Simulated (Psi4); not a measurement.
# C4H4O (furan) at HF/def2-SVP

Aim: the energy change on altering one bond length of C4H4O (furan) at HF/def2-SVP, from 2 runs. The job is set up through a Python script.

The results are computed with Psi4 1.11.

**The experiment to reproduce.**

From NIST CCCBDB, for the gas: dipole moment 0.66 D.

The results are compared with them further down.

## 1. The structure to begin with

C4H4O has 9 atoms, charge 0, and is taken as a singlet. As SMILES, `c1ccoc1`. Geometry: relaxed at PBE0-D4/def2-TZVP.

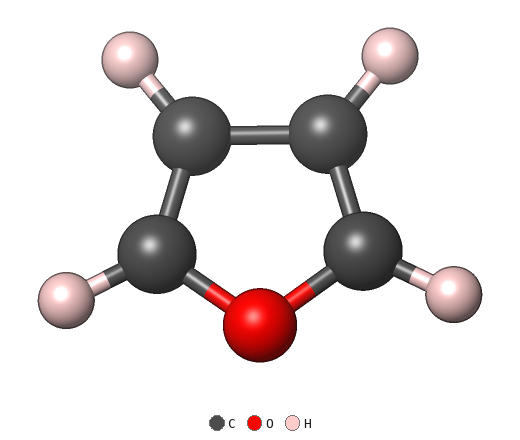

Viewed from a chosen angle; carbon dark grey, oxygen red, hydrogen pink.

## 2. Energy and forces at HF/def2-SVP

File c4h4o.xyz:

```xyz
9
C4H4O
C      0.281100     0.977400    -0.084000
C      0.817600    -0.248800    -0.579600
C     -0.000500    -1.224800    -0.122600
O     -1.001000    -0.697400     0.616400
C     -0.817300     0.641100     0.630900
H      0.663600     1.973100    -0.240900
H      1.694300    -0.382300    -1.192800
H     -0.006600    -2.296600    -0.230700
H     -1.542600     1.212000     1.186300
```

File calc.py:

```python
import psi4

psi4.set_memory('1600 MB')
psi4.set_num_threads(1)
psi4.set_output_file('run.log', False)

with open('c4h4o.xyz') as f:
    atoms = ''.join(f.readlines()[2:])
mol = psi4.geometry('0 1\n' + atoms + 'symmetry c1')

options = {'basis': 'def2-SVP', 'puream': True, 'e_convergence': 1e-09, 'd_convergence': 1e-08, 'scf_type': 'pk'}
psi4.set_options(options)

energy_value, wavefunction = psi4.gradient('scf', return_wfn=True)
psi4.oeprop(wavefunction, 'MULLIKEN_CHARGES', 'QUADRUPOLE', 'WIBERG_LOWDIN_INDICES')
print('gradient / Eh bohr^-1')
print(energy_value.np.round(6))
print(f'energy = {wavefunction.energy():.10f} Eh')
```

The run is started by

```sh
python calc.py
```

run.log (excerpt; [...] marks lines left out):

```text
[...]
  Running in c1 symmetry.
[...]
  Nuclear repulsion =  161.791643893696119
[...]
  Multiplicity = 1
[...]
  Nalpha       = 18
  Nbeta        = 18
[...]
    Number of basis functions: 90
[...]
   @RHF iter   1:  -228.37393820510371   -2.28971e-01   3.93041e-03 ADIIS/DIIS
[...]
   @RHF iter  12:  -228.45455885801607   -3.18323e-12   3.47963e-09 DIIS
[...]
    Orbital Energies [Eh]
    ---------------------
    Doubly Occupied:
       1A    -20.617206     2A    -11.289505     3A    -11.289453
       4A    -11.231586     5A    -11.230694     6A     -1.452618
       7A     -1.076801     8A     -0.999060     9A     -0.807549
      10A     -0.772626    11A     -0.742618    12A     -0.639230
      13A     -0.612127    14A     -0.578359    15A     -0.569446
      16A     -0.542011    17A     -0.399619    18A     -0.322988
[...]
  @RHF Final Energy:  -228.45455885801607
   => Energetics <=
    Nuclear Repulsion Energy =            161.7916438936961185
    One-Electron Energy =                -630.1454112409238633
    Two-Electron Energy =                 239.8992084892116736
    Total Energy =                       -228.4545588580160711
[...]
  -Total Gradient:
     Atom            X                  Y                   Z
    ------   -----------------  -----------------  -----------------
       1        0.012107983239    -0.005525687159    -0.008749799915
       2        0.002691225291     0.015705805248    -0.000272879330
       3        0.004776357320    -0.008811938251    -0.004158273221
       4       -0.014565659066    -0.010049602751     0.008943239388
       5       -0.003376023666     0.009833463304     0.003238787376
       6        0.000304584329     0.000019382738    -0.000200066337
       7        0.000200864246     0.000303634245    -0.000109592393
       8       -0.000966952519    -0.000967010472     0.000563498431
       9       -0.001172379173    -0.000508046902     0.000745086001
[...]
 Multipole Moments:
 ------------------------------------------------------------------------------------
     Multipole            Electronic (a.u.)      Nuclear  (a.u.)        Total (a.u.)
 ------------------------------------------------------------------------------------
 L = 1.  Multiply by 2.5417464519 to convert [e a0] to [Debye]
 Dipole X            :         -1.1833522            1.4060030            0.2226508
 Dipole Y            :         -0.8102152            0.9627536            0.1525384
 Dipole Z            :          0.7237306           -0.8599652           -0.1362347
 Magnitude           :                                                    0.3023264
 L = 2.  Multiply by 1.3450342976 to convert [e a0^2] to [Debye ang]
 Quadrupole XX       :        -97.8971873           76.3148320          -21.5823553
 Quadrupole XY       :         -4.6824053            3.7368738           -0.9455315
[...]
  Mulliken Charges: (a.u.)
   Center  Symbol    Alpha    Beta     Spin     Total
       1     C     3.05689  3.05689  0.00000 -0.11378
       2     C     3.05693  3.05693  0.00000 -0.11387
       3     C     2.89622  2.89622  0.00000  0.20755
       4     O     4.20559  4.20559  0.00000 -0.41117
       5     C     2.89623  2.89623  0.00000  0.20753
       6     H     0.47409  0.47409  0.00000  0.05183
       7     H     0.47408  0.47408  0.00000  0.05183
       8     H     0.46998  0.46998  0.00000  0.06004
       9     H     0.46998  0.46998  0.00000  0.06003
   Total alpha = 18.00000, Total beta = 18.00000, Total charge = -0.00000
[...]
```

Standard output:

```text
gradient / Eh bohr^-1
[[ 1.2108e-02 -5.5260e-03 -8.7500e-03]
 [ 2.6910e-03  1.5706e-02 -2.7300e-04]
 [ 4.7760e-03 -8.8120e-03 -4.1580e-03]
 [-1.4566e-02 -1.0050e-02  8.9430e-03]
 [-3.3760e-03  9.8330e-03  3.2390e-03]
 [ 3.0500e-04  1.9000e-05 -2.0000e-04]
 [ 2.0100e-04  3.0400e-04 -1.1000e-04]
 [-9.6700e-04 -9.6700e-04  5.6300e-04]
 [-1.1720e-03 -5.0800e-04  7.4500e-04]]
energy = -228.4545588580 Eh
```

It took 3.6 s on 1 thread of AMD EPYC 9R45 (Zen 5), shared host; peak memory 0.31 GiB.

## 3. The distorted shape, same level

File calc.py:

```python
import psi4

psi4.set_memory(1600000000)
psi4.set_num_threads(1)
psi4.set_output_file('psi4.out', False)

geom = psi4.geometry("""
0 1
C      0.643772     0.691933    -0.361717
C      1.180272    -0.534267    -0.857317
C      0.362172    -1.510267    -0.400317
O     -0.638328    -0.982867     0.338683
C     -0.454628     0.355633     0.353183
H      1.026272     1.687633    -0.518617
H      2.056972    -0.667767    -1.470517
H      0.356072    -2.582067    -0.508417
H     -1.542600     1.212000     1.186300
symmetry c1
""")

options = {'basis': 'def2-SVP', 'puream': True, 'e_convergence': 1e-09, 'd_convergence': 1e-08, 'scf_type': 'pk'}
psi4.set_options(options)

E, wfn = psi4.gradient("scf", return_wfn=True)
psi4.oeprop(wfn, "WIBERG_LOWDIN_INDICES", "DIPOLE", "LOWDIN_CHARGES", title="SCF")
print('gradient / Eh bohr^-1')
print(E.np.round(6))
print(f'energy = {wfn.energy():.10f} Eh')
```

The run is started by

```sh
python calc.py
```

psi4.out (excerpt; [...] marks lines left out):

```text
[...]
  Running in c1 symmetry.
[...]
  Nuclear repulsion =  159.854791440483240
[...]
  Multiplicity = 1
[...]
  Nalpha       = 18
  Nbeta        = 18
[...]
    Number of basis functions: 90
[...]
   @RHF iter   1:  -228.26682861092596   -3.56482e-01   4.19605e-03 ADIIS/DIIS
[...]
   @RHF iter  13:  -228.36066304479323   -1.59730e-11   9.94014e-09 DIIS
[...]
  @RHF Final Energy:  -228.36066304479323
   => Energetics <=
    Nuclear Repulsion Energy =            159.8547914404832397
    One-Electron Energy =                -626.1575314192734822
    Two-Electron Energy =                 237.9420769339969866
    Total Energy =                       -228.3606630447932275
[...]
  -Total Gradient:
     Atom            X                  Y                   Z
    ------   -----------------  -----------------  -----------------
       1        0.014216179330    -0.014419622084    -0.011127551380
       2        0.004982494077     0.017421309185    -0.001656987499
       3        0.001691565606    -0.009317032417    -0.002102592037
       4       -0.006946280414    -0.019314372720     0.002762507246
       5        0.066152377159    -0.036114559669    -0.049074745588
       6        0.000488589253     0.000409787152    -0.000285492832
       7        0.000189173375    -0.000228675469    -0.000157006703
       8       -0.000517438325    -0.000999962301     0.000253593816
       9       -0.080256660062     0.062563128323     0.061388274976
[...]
 Multipole Moments:
 ------------------------------------------------------------------------------------
     Multipole            Electronic (a.u.)      Nuclear  (a.u.)        Total (a.u.)
 ------------------------------------------------------------------------------------
 L = 1.  Multiply by 2.5417464519 to convert [e a0] to [Debye]
 Dipole X            :         -0.8127691            1.0861832            0.2734141
 Dipole Y            :         -1.1111613            1.2144907            0.1033294
 Dipole Z            :          0.4390303           -0.6150625           -0.1760322
 Magnitude           :                                                    0.3412031
[...]
```

The script printed:

```text
gradient / Eh bohr^-1
[[ 0.014216 -0.01442  -0.011128]
 [ 0.004982  0.017421 -0.001657]
 [ 0.001692 -0.009317 -0.002103]
 [-0.006946 -0.019314  0.002763]
 [ 0.066152 -0.036115 -0.049075]
 [ 0.000489  0.00041  -0.000285]
 [ 0.000189 -0.000229 -0.000157]
 [-0.000517 -0.001     0.000254]
 [-0.080257  0.062563  0.061388]]
energy = -228.3606630448 Eh
```

Wall time 3.6 s (1 thread of AMD EPYC 9R45 (Zen 5), shared host); peak memory 0.31 GiB.

## 4. Results

At HF/def2-SVP:

```
                                                         quantity          value
                                        first shape: total energy  -228.45456 Eh
                                       first shape: dipole moment         0.77 D
                                         first shape: HOMO energy       -8.79 eV
                                         first shape: LUMO energy        4.35 eV
                                       first shape: HOMO–LUMO gap       13.14 eV
                            first shape: largest force on an atom     1.020 eV/Å
                                    distorted shape: total energy  -228.36066 Eh
                                   distorted shape: dipole moment         0.87 D
                                     distorted shape: HOMO energy       -8.90 eV
                                     distorted shape: LUMO energy        3.26 eV
                                   distorted shape: HOMO–LUMO gap       12.16 eV
                        distorted shape: largest force on an atom     6.111 eV/Å
energy change with the C5–H9 bond stretched from 1.077 to 1.616 Å       2.555 eV
```

In words: With the C5–H9 bond stretched from 1.077 to 1.616 Å the energy rises by 2.56 eV (59 kcal/mol). The first shape isn't relaxed at this level, so the change isn't measured from a minimum. The largest force (first shape) is 1.02 eV/Å: the shape isn't a stationary point for this species at this level. Experiment gives 0.66 D for the dipole moment (NIST CCCBDB), so the computed value is 0.11 D (16 %) too high.
